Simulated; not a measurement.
## Run report: Al$_{5}$Co$_{2}$Ru$_{3}$, geometry relaxation (part 1 of 2)

The run: geometry relaxation of Al$_{5}$Co$_{2}$Ru$_{3}$ (P1, 10 atoms in the cell). Method and program: DFT PBE, scalar-relativistic, plane waves, PAW, no spin polarisation.

The structure was made by a generator, so it may or may not be a known phase. Figures and captions count atoms from 1; the log counts them from 0 in places.

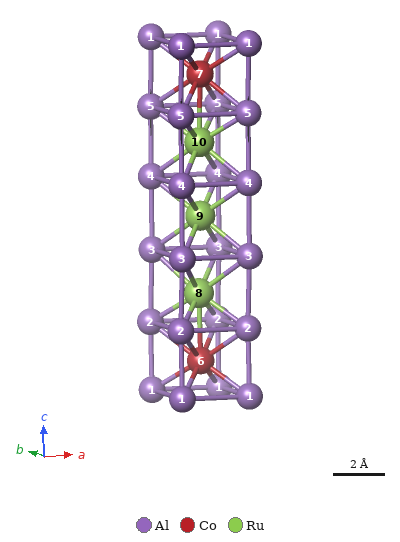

*The input geometry (ball-and-stick view of the cell of the calculation, seen slightly off an axis; atoms are numbered from 1 in the order of the input). An atom can appear more than once, as a periodic image.*

### The input
```yaml
crystal:
  lattice:
    - [2.9262424541, 0.0100873394, -0.0222085628]
    - [0.0100873394, 3.0356000038, 0.010474877]
    - [-0.1108472232, 0.0522821329, 14.1958712076]
  atoms:
    - { symbol: Al, position: [-0.0018199339, -0.0182467174, 0.0015645559] }
    - { symbol: Al, position: [-0.007481938, 0.016115638, 0.1931800966] }
    - { symbol: Al, position: [0.0081805993, -0.0074149622, 0.3983899855] }
    - { symbol: Al, position: [0.0045262898, 0.0025471515, 0.6058108519] }
    - { symbol: Al, position: [0.0112837999, 0.0343654754, 0.8029199357] }
    - { symbol: Co, position: [0.5077406441, 0.5033612426, 0.0926561563] }
    - { symbol: Co, position: [0.4958552685, 0.4723399725, 0.9059883333] }
    - { symbol: Ru, position: [0.4862407383, 0.5077485788, 0.2839669603] }
    - { symbol: Ru, position: [0.5065424186, 0.5009032187, 0.5032974954] }
    - { symbol: Ru, position: [0.4889321133, 0.4882804019, 0.7122256291] }
basis:
  ecutwfc: 420
kpoints:
  mp_grid: { grid: [8, 8, 2] }
hamiltonian:
  xc: pbe
scf:
  occupations: { method: gaussian, width: 0.2 }
  lower_state_search: "off"
output:
  forces: true
  stress: true
  eigenvalues: true
relax:
  adjacent_minimum: "off"
  f_tol: 0.025
  max_steps: 60
  cell: { stress_tol: 0.25 }
```

Run on 4 threads of Intel Xeon @ 2.50GHz (Skylake/Cascade Lake), 189 GiB of memory available, shared host.

Run as:
```bash
dft run input.yaml --threads 4 --pin off --max-ram 8192MiB --backend cpu --events-out ev --progress --plain --runs-dir out
```

### Output
```
Engine: dft, x86_64-unknown-linux-gnu
Pseudopotentials: kind: paw
Pseudopotential: Al, paw, valence charge 3, recommended cutoff 420 eV (normal), Al.paw
Pseudopotential: Co, paw, valence charge 17, recommended cutoff 420 eV (normal), Co.paw
Pseudopotential: Ru, paw, valence charge 16, recommended cutoff 420 eV (normal), Ru.paw
Functional definition: PBE
  parameter kappa = 0.804
  parameter beta = 0.06672455060314922
  exchange = pbe_x(kappa = kappa, mu = beta*pi^2/3)
  correlation = pbe_c(beta = beta)
Crystal: 10 atoms, lattice volume = 126.090 Å³
Basis set: ecut = 420 eV, 2407 PW (Γ), exchange–correlation on 40×48×192 points (8 copies of the dense FFT grid, shifted against one another)
Bands: 59, of which v1, the nominal top of the filled ones, is band 49 counted from 1 (48 counted from 0)
Symmetry: 1 space group operations
Space group: P1 (ITA 1), of the structure as read, at distance tolerance 5.0e-5 Å
k-points: 68 of 128 (time reversal used)
Non-local potential: Al, projectors of the file, l = 0: 2, l = 1: 2, l = 2: 1
Non-local potential: Co, projectors of the file, l = 0: 3, l = 1: 2, l = 2: 3, l = 3: 1
Non-local potential: Ru, projectors of the file, l = 0: 3, l = 1: 2, l = 2: 2, l = 3: 1
PAW form: soft (Blöchl's): semilocal exchange-correlation on the pseudo side does not see the compensation charge
PAW one-centre angular grid: Al, 110 points (default); XC on 64 Gauss nodes
PAW one-centre angular grid: Co, 590 points (default); XC on 64 Gauss nodes
PAW one-centre angular grid: Ru, 590 points (default); XC on 64 Gauss nodes
Initial density: superposition of atomic densities (neutral atoms: chi_scale 0, normalization atom), corrected by the library's trained network
Initial wavefunctions: pseudopotential atomic-orbital guess
Functional: x = pbe(κ = 0.804, μ = 0.2195149727645171), c = pbe(β = 0.06672455060314922)
SCF iter   1: F=—  HF=-30581.428141 eV  |F-HF|=—  |Δ(HF+E_count)|=         —  Δρ=1.73e-2  dr2=7.45e-1  ethr=1.77e-3  ⟨swp⟩=7.4  Hψ=15837  notcnv=0
preconditioner: auto → Kerker (q_TF=auto, 2.612 Å⁻¹)  [metal: Δε(μ)=0.019 eV  Ē_g=5.995 eV  σ=0.200 eV  W_gap=0.05  n_scr=38 (ndim 8)  ℏωp=25.0 eV  f_vac=0.000  D(μ)=7.43/eV (n_scr^D=84)]
SCF iter   2: F=—  HF=-30581.412988 eV  |F-HF|=—  |Δ(HF+E_count)|=   1.52e-2  Δρ=8.27e-3  dr2=2.25e-1  ethr=7.68e-4  ⟨swp⟩=1.0  Hψ=4624  notcnv=0
SCF iter   3: F=—  HF=-30581.406999 eV  |F-HF|=—  |Δ(HF+E_count)|=   5.99e-3  Δρ=9.51e-4  dr2=6.98e-3  ethr=2.32e-4  ⟨swp⟩=1.0  Hψ=3797  notcnv=0
SCF iter   4: F=—  HF=-30581.406803 eV  |F-HF|=—  |Δ(HF+E_count)|=   1.96e-4  Δρ=3.43e-4  dr2=1.24e-3  ethr=7.19e-6  ⟨swp⟩=1.0  Hψ=3799  notcnv=0
SCF iter   5: F=—  HF=-30581.406739 eV  |F-HF|=—  |Δ(HF+E_count)|=   6.38e-5  Δρ=2.12e-4  dr2=9.87e-5  ethr=1.27e-6  ⟨swp⟩=1.0  Hψ=3797  notcnv=0
SCF iter   6: F=—  HF=-30581.406621 eV  |F-HF|=—  |Δ(HF+E_count)|=   1.18e-4  Δρ=6.50e-5  dr2=3.66e-5  ethr=1.02e-7  ⟨swp⟩=1.9  Hψ=4359  notcnv=0
SCF iter   7: F=—  HF=-30581.406620 eV  |F-HF|=—  |Δ(HF+E_count)|=   1.08e-6  Δρ=3.68e-5  dr2=1.91e-6  ethr=3.77e-8  ⟨swp⟩=1.1  Hψ=3872  notcnv=0
SCF iter   8: F=—  HF=-30581.406620 eV  |F-HF|=—  |Δ(HF+E_count)|=   1.14e-7  Δρ=2.12e-5  dr2=5.43e-7  ethr=1.97e-9  ⟨swp⟩=2.1  Hψ=5983  notcnv=0
SCF iter   9: F=-30581.406620 eV  HF=-30581.406620 eV  |F-HF|=3.90e-8  |Δ(HF+E_count)|=   3.43e-8  Δρ=5.76e-6  dr2=4.64e-8  ethr=1.03e-10  ⟨swp⟩=8.9  Hψ=16806  notcnv=0
SCF 1 converged in 9 iterations: F = -30581.406620 eV  dr2 = 4.64e-8
  greatest PAW one-centre occupation: 1.000 electrons in one spin orbital (limit 2), on the Co atom at site 6 (counted from 0), in its partial waves of l = 1
relax step   1: F+E_penalty+E_count = -30581.40662013 eV  Δ(F+E_penalty+E_count) = +0.000e0 eV  max|allowed force component| = 1.808e0 eV/Å  Δτ_max = 0.0000 Å  P = +6.330 GPa  Ω = 126.090 Å³  (9 SCF iters, dr2 threshold 1.00e-7 eV, accepted)
Crystal: 10 atoms, lattice volume = 128.261 Å³
Basis set: ecut = 420 eV, 2429 PW (Γ), exchange–correlation on 40×48×192 points (8 copies of the dense FFT grid, shifted against one another)
Initial density: handed on by an earlier stage of this run
Initial wavefunctions: those handed on with the density
iter 1 solved again at ethr=8.05e-4 eV; its pass at ethr=3.10e-3 eV (dr2=7.80e-1 eV) is discarded
SCF iter   1: F=—  HF=-30581.924667 eV  |F-HF|=—  |Δ(HF+E_count)|=         —  Δρ=1.49e-2  dr2=7.81e-1  ethr=8.05e-4  ⟨swp⟩=1.0  Hψ=21523  notcnv=0
preconditioner: auto → Kerker (q_TF=auto, 2.604 Å⁻¹)  [metal: Δε(μ)=0.013 eV  Ē_g=5.868 eV  σ=0.200 eV  W_gap=0.04  n_scr=40 (ndim 8)  ℏωp=24.8 eV  f_vac=0.000  D(μ)=7.26/eV (n_scr^D=78)]
SCF iter   2: F=—  HF=-30581.900012 eV  |F-HF|=—  |Δ(HF+E_count)|=   2.47e-2  Δρ=7.90e-3  dr2=2.69e-1  ethr=8.05e-4  ⟨swp⟩=1.0  Hψ=4012  notcnv=0
SCF iter   3: F=—  HF=-30581.885525 eV  |F-HF|=—  |Δ(HF+E_count)|=   1.45e-2  Δρ=1.34e-3  dr2=7.71e-3  ethr=2.77e-4  ⟨swp⟩=1.0  Hψ=4012  notcnv=0
SCF iter   4: F=—  HF=-30581.884809 eV  |F-HF|=—  |Δ(HF+E_count)|=   7.16e-4  Δρ=7.50e-4  dr2=9.14e-4  ethr=7.95e-6  ⟨swp⟩=2.4  Hψ=5853  notcnv=0
SCF iter   5: F=—  HF=-30581.884364 eV  |F-HF|=—  |Δ(HF+E_count)|=   4.46e-4  Δρ=2.15e-4  dr2=6.74e-5  ethr=9.42e-7  ⟨swp⟩=2.4  Hψ=5936  notcnv=0
SCF iter   6: F=—  HF=-30581.884356 eV  |F-HF|=—  |Δ(HF+E_count)|=   7.69e-6  Δρ=8.08e-5  dr2=1.66e-5  ethr=6.95e-8  ⟨swp⟩=1.6  Hψ=4929  notcnv=0
SCF iter   7: F=—  HF=-30581.884355 eV  |F-HF|=—  |Δ(HF+E_count)|=   1.08e-6  Δρ=2.77e-5  dr2=1.45e-6  ethr=1.71e-8  ⟨swp⟩=1.1  Hψ=4016  notcnv=0
SCF iter   8: F=-30581.884355 eV  HF=-30581.884355 eV  |F-HF|=2.28e-7  |Δ(HF+E_count)|=   1.54e-7  Δρ=8.66e-6  dr2=2.30e-7  ethr=1.03e-9  ⟨swp⟩=7.5  Hψ=18316  notcnv=0
SCF 2 converged in 8 iterations: F = -30581.884355 eV  dr2 = 2.30e-7
relax step   2: F+E_penalty+E_count = -30581.88435458 eV  Δ(F+E_penalty+E_count) = -4.777e-1 eV  max|allowed force component| = 7.399e-1 eV/Å  Δτ_max = 0.0942 Å  P = +1.072 GPa  Ω = 128.261 Å³  energy of the carried Pulay correction = -1.173e-3 eV  (8 SCF iters, dr2 threshold 1.00e-6 eV, accepted)
Crystal: 10 atoms, lattice volume = 128.671 Å³
Basis set: ecut = 420 eV, 2451 PW (Γ), exchange–correlation on 40×48×192 points (8 copies of the dense FFT grid, shifted against one another)
iter 1 solved again at ethr=4.12e-4 eV; its pass at ethr=3.10e-3 eV (dr2=4.00e-1 eV) is discarded
SCF iter   1: F=—  HF=-30581.995313 eV  |F-HF|=—  |Δ(HF+E_count)|=         —  Δρ=1.26e-2  dr2=4.00e-1  ethr=4.12e-4  ⟨swp⟩=1.0  Hψ=17650  notcnv=0
preconditioner: auto → Kerker (q_TF=auto, 2.603 Å⁻¹)  [metal: Δε(μ)=0.051 eV  Ē_g=5.814 eV  σ=0.200 eV  W_gap=0.14  n_scr=40 (ndim 8)  ℏωp=24.7 eV  f_vac=0.000  D(μ)=7.26/eV (n_scr^D=78)]
SCF iter   2: F=—  HF=-30581.981694 eV  |F-HF|=—  |Δ(HF+E_count)|=   1.36e-2  Δρ=6.22e-3  dr2=1.21e-1  ethr=4.12e-4  ⟨swp⟩=1.0  Hψ=4012  notcnv=0
SCF iter   3: F=—  HF=-30581.973757 eV  |F-HF|=—  |Δ(HF+E_count)|=   7.94e-3  Δρ=1.17e-3  dr2=7.16e-3  ethr=1.25e-4  ⟨swp⟩=1.0  Hψ=4012  notcnv=0
SCF iter   4: F=—  HF=-30581.973534 eV  |F-HF|=—  |Δ(HF+E_count)|=   2.23e-4  Δρ=4.97e-4  dr2=3.78e-4  ethr=7.38e-6  ⟨swp⟩=1.1  Hψ=4022  notcnv=0
SCF iter   5: F=—  HF=-30581.972999 eV  |F-HF|=—  |Δ(HF+E_count)|=   5.35e-4  Δρ=2.30e-4  dr2=1.95e-4  ethr=3.90e-7  ⟨swp⟩=2.0  Hψ=6644  notcnv=0
SCF iter   6: F=—  HF=-30581.972994 eV  |F-HF|=—  |Δ(HF+E_count)|=   5.26e-6  Δρ=1.17e-4  dr2=6.25e-5  ethr=2.01e-7  ⟨swp⟩=1.0  Hψ=4012  notcnv=0
SCF iter   7: F=—  HF=-30581.972993 eV  |F-HF|=—  |Δ(HF+E_count)|=   1.33e-6  Δρ=3.11e-5  dr2=2.21e-6  ethr=6.44e-8  ⟨swp⟩=1.0  Hψ=4012  notcnv=0
SCF iter   8: F=-30581.972992 eV  HF=-30581.972992 eV  |F-HF|=4.38e-7  |Δ(HF+E_count)|=   2.04e-7  Δρ=1.07e-5  dr2=4.23e-7  ethr=1.03e-9  ⟨swp⟩=6.8  Hψ=17591  notcnv=0
SCF 3 converged in 8 iterations: F = -30581.972992 eV  dr2 = 4.23e-7
  greatest PAW one-centre occupation: 1.000 electrons in one spin orbital (limit 2), on the Co atom at site 5 (counted from 0), in its partial waves of l = 1
relax step   3: F+E_penalty+E_count = -30581.97299205 eV  Δ(F+E_penalty+E_count) = -8.864e-2 eV  max|allowed force component| = 5.661e-2 eV/Å  Δτ_max = 0.0738 Å  P = -0.149 GPa  Ω = 128.671 Å³  energy of the carried Pulay correction = -1.393e-3 eV  (8 SCF iters, dr2 threshold 1.00e-6 eV, accepted)
Crystal: 10 atoms, lattice volume = 128.570 Å³
Basis set: ecut = 420 eV, 2437 PW (Γ), exchange–correlation on 40×48×192 points (8 copies of the dense FFT grid, shifted against one another)
iter 1 solved again at ethr=1.05e-5 eV; its pass at ethr=3.10e-3 eV (dr2=1.02e-2 eV) is discarded
SCF iter   1: F=—  HF=-30581.974677 eV  |F-HF|=—  |Δ(HF+E_count)|=         —  Δρ=1.31e-3  dr2=1.02e-2  ethr=1.05e-5  ⟨swp⟩=2.2  Hψ=14627  notcnv=0
preconditioner: auto → Kerker (q_TF=auto, 2.603 Å⁻¹)  [metal: Δε(μ)=0.005 eV  Ē_g=5.828 eV  σ=0.200 eV  W_gap=0.02  n_scr=40 (ndim 8)  ℏωp=24.7 eV  f_vac=0.000  D(μ)=7.22/eV (n_scr^D=78)]
SCF iter   2: F=—  HF=-30581.974467 eV  |F-HF|=—  |Δ(HF+E_count)|=   2.10e-4  Δρ=7.05e-4  dr2=4.30e-3  ethr=1.05e-5  ⟨swp⟩=1.0  Hψ=4012  notcnv=0
SCF iter   3: F=—  HF=-30581.974289 eV  |F-HF|=—  |Δ(HF+E_count)|=   1.79e-4  Δρ=1.36e-4  dr2=2.28e-4  ethr=4.43e-6  ⟨swp⟩=1.0  Hψ=4012  notcnv=0
SCF iter   4: F=—  HF=-30581.973771 eV  |F-HF|=—  |Δ(HF+E_count)|=   5.18e-4  Δρ=8.55e-5  dr2=1.10e-5  ethr=2.35e-7  ⟨swp⟩=1.1  Hψ=4022  notcnv=0
SCF iter   5: F=—  HF=-30581.973770 eV  |F-HF|=—  |Δ(HF+E_count)|=   9.94e-7  Δρ=5.46e-5  dr2=6.18e-6  ethr=1.13e-8  ⟨swp⟩=2.0  Hψ=5763  notcnv=0
SCF iter   6: F=-30581.973769 eV  HF=-30581.973770 eV  |F-HF|=2.98e-7  |Δ(HF+E_count)|=   2.53e-7  Δρ=6.91e-6  dr2=3.18e-7  ethr=5.33e-10  ⟨swp⟩=4.5  Hψ=16466  notcnv=0
SCF 4 converged in 6 iterations: F = -30581.973769 eV  dr2 = 3.18e-7
relax step   4: F+E_penalty+E_count = -30581.97376921 eV  Δ(F+E_penalty+E_count) = -7.772e-4 eV  max|allowed force component| = 3.111e-3 eV/Å  Δτ_max = 0.0064 Å  P = +0.006 GPa  Ω = 128.570 Å³  energy of the carried Pulay correction = -1.338e-3 eV  (6 SCF iters, dr2 threshold 5.17e-7 eV, accepted)
Basis set: ecut = 420 eV, 2437 PW (Γ), exchange–correlation on 40×40×200 points (8 copies of the dense FFT grid, shifted against one another)
Initial wavefunctions: pseudopotential atomic-orbital guess (no wavefunctions were taken with the density)
iter 1 solved again at ethr=2.98e-6 eV; its pass at ethr=3.10e-3 eV (dr2=2.89e-3 eV) is discarded
SCF iter   1: F=—  HF=-30581.976106 eV  |F-HF|=—  |Δ(HF+E_count)|=         —  Δρ=4.42e-4  dr2=9.62e-6  ethr=2.98e-6  ⟨swp⟩=2.5  Hψ=22777  notcnv=0
eigensolver tolerance schedule: the retry pair's looser diagonalisation over-reported the residual by 299.60 of it (diagonalisation noise at 0.41 of the residual, at the tolerance the schedule requests for it); recorded, not acted on — ethr = c·dr2/N_el stays at c = 1.0e-1
preconditioner: auto → Kerker (q_TF=auto, 2.603 Å⁻¹)  [metal: Δε(μ)=0.001 eV  Ē_g=5.832 eV  σ=0.200 eV  W_gap=0.00  n_scr=40 (ndim 8)  ℏωp=24.7 eV  f_vac=0.000  D(μ)=7.20/eV (n_scr^D=78)]
SCF iter   2: F=—  HF=-30581.976299 eV  |F-HF|=—  |Δ(HF+E_count)|=   1.93e-4  Δρ=2.34e-4  dr2=5.94e-6  ethr=9.91e-9  ⟨swp⟩=2.1  Hψ=7270  notcnv=0
SCF iter   3: F=—  HF=-30581.976400 eV  |F-HF|=—  |Δ(HF+E_count)|=   1.01e-4  Δρ=2.14e-5  dr2=7.32e-8  ethr=6.13e-9  ⟨swp⟩=1.0  Hψ=4013  notcnv=0
SCF iter   4: F=—  HF=-30581.976401 eV  |F-HF|=—  |Δ(HF+E_count)|=   7.11e-7  Δρ=7.70e-6  dr2=8.33e-8  ethr=7.54e-11  ⟨swp⟩=2.0  Hψ=7328  notcnv=0
SCF iter   5: F=—  HF=-30581.976401 eV  |F-HF|=—  |Δ(HF+E_count)|=   3.94e-8  Δρ=4.92e-6  dr2=5.80e-8  ethr=7.54e-11  ⟨swp⟩=1.0  Hψ=4012  notcnv=0
SCF iter   6: F=—  HF=-30581.976401 eV  |F-HF|=—  |Δ(HF+E_count)|=   2.03e-9  Δρ=1.11e-6  dr2=4.18e-9  ethr=5.98e-11  ⟨swp⟩=1.0  Hψ=4012  notcnv=0
SCF iter   7: F=-30581.976401 eV  HF=-30581.976401 eV  |F-HF|=5.97e-10  |Δ(HF+E_count)|=  6.55e-11  Δρ=3.93e-7  dr2=6.47e-10  ethr=2.58e-12  ⟨swp⟩=4.2  Hψ=11831  notcnv=0
SCF 5 converged in 7 iterations: F = -30581.976401 eV  dr2 = 6.47e-10
relax step   5: F+E_penalty+E_count = -30581.97640117 eV  Δ(F+E_penalty+E_count) = -2.632e-3 eV  max|allowed force component| = 2.778e-3 eV/Å  Δτ_max = 0.0000 Å  P = +0.042 GPa  Ω = 128.570 Å³  stress off target by 1.16e-1 GPa  SCF on the basis re-selected at this cell (its energy is not comparable with the rows above)  (7 SCF iters)
```

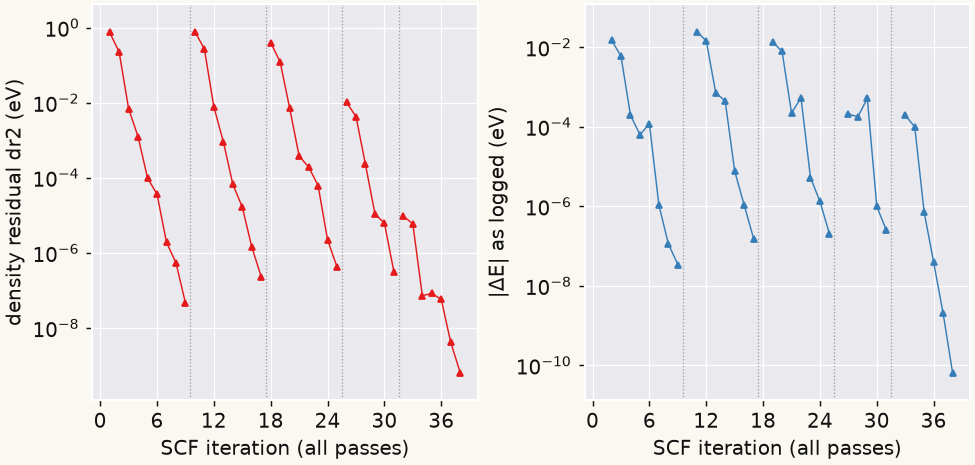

*Convergence of the self-consistent field: density residual dr2 and size of the energy change against the SCF iteration. The dotted lines part the SCF passes of the relaxation: geometry steps, rejected trials and re-solves on a re-selected basis.*

The 5 passes take 6 to 9 iterations each, 38 in all.

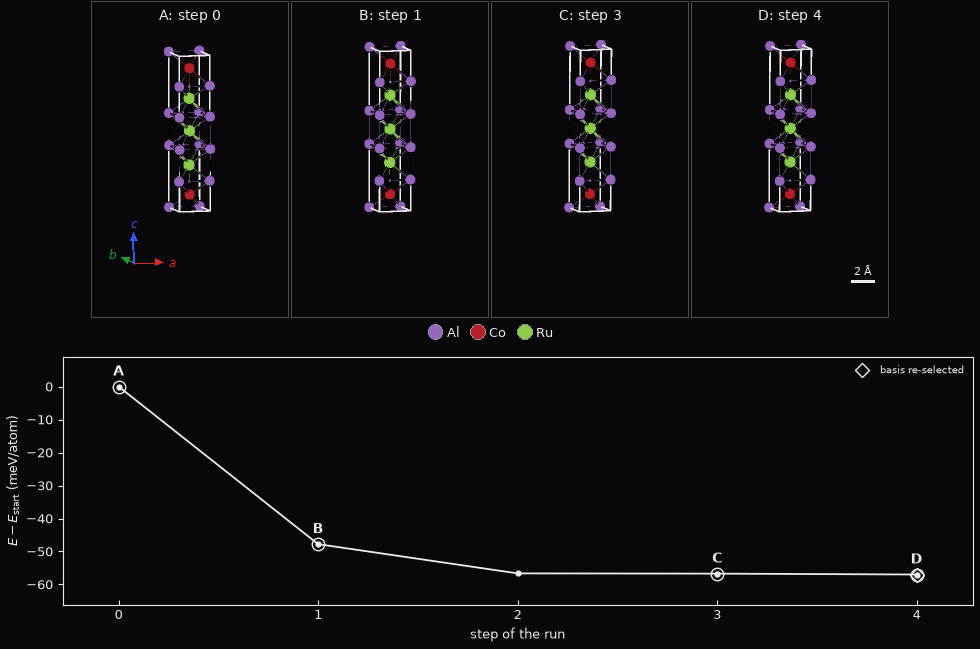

*Frames of the relaxation (ball-and-stick view of the cell of the calculation, seen slightly off an axis) above the curves, on which the letters mark them (the first geometry is step 0 here and step 1 in the log).*

Time and hardware: the PBE cell relaxation behind this (10 atoms in its input) needed 1.9 min of wall time on 4 threads of Intel Xeon at 2.5 GHz (Skylake/Cascade Lake). The machine was shared, so the time is rough. The program was a development build.
